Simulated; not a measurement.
# Which transitions make the dielectric constant of CaO?

Lime (CaO) in the cubic space group Fm3̄m; a = 4.813 Å. The program computed the response with r²SCAN, for independent particles, on a mesh of 10 × 10 × 10 k-points, with Gaussian lines of 0.25 eV full width.

All transitions between bands add to the electrons' share of the dielectric constant, ε∞, each weighted by the inverse of its energy.

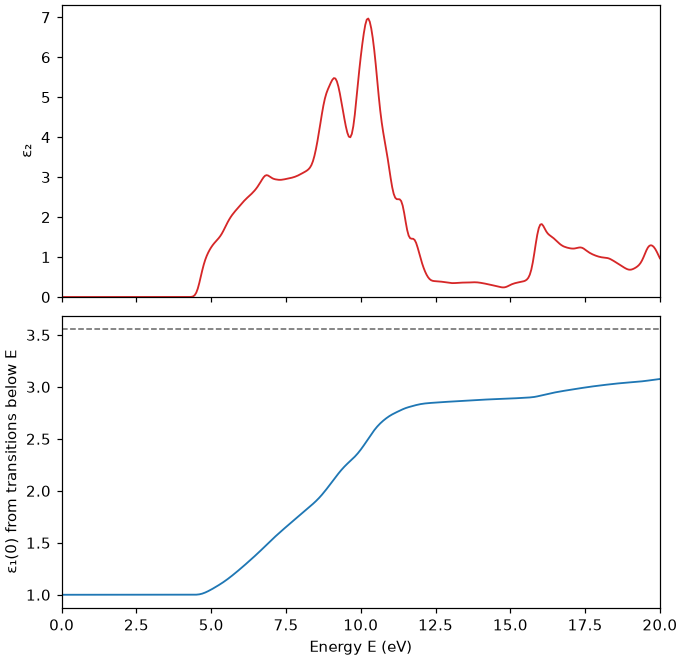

The lower curve adds up the transitions by ε₁(0) = 1 + (2/π) ∫ ε₂(E)/E dE, from zero to the energy on the axis. The dashed line marks where the run's own curve of ε₁ starts, 3.56. Half of what exceeds 1 is reached at 9.6 eV; transitions above 12 eV add 0.72. The integral ends at 3.08; the missing 0.48 belongs to transitions beyond the plot. Weighted with E instead of 1/E, the same integral counts electrons: up to 20 eV it comes to 4.1 electrons for each CaO.

Without local fields ε∞ as a rule comes out larger than with them. No excitons are included, and in a crystal with so wide a gap they dominate the measured onset. r²SCAN as a rule gives too small a gap, and with it too large a dielectric constant.

The run (SCF and optical response, r2SCAN, CaO, 2 atoms, k-mesh 8×8×8, cutoff 500 eV, dense mesh 10×10×10) took 4.5 s on 4 threads of Arm Neoverse V2, shared host.
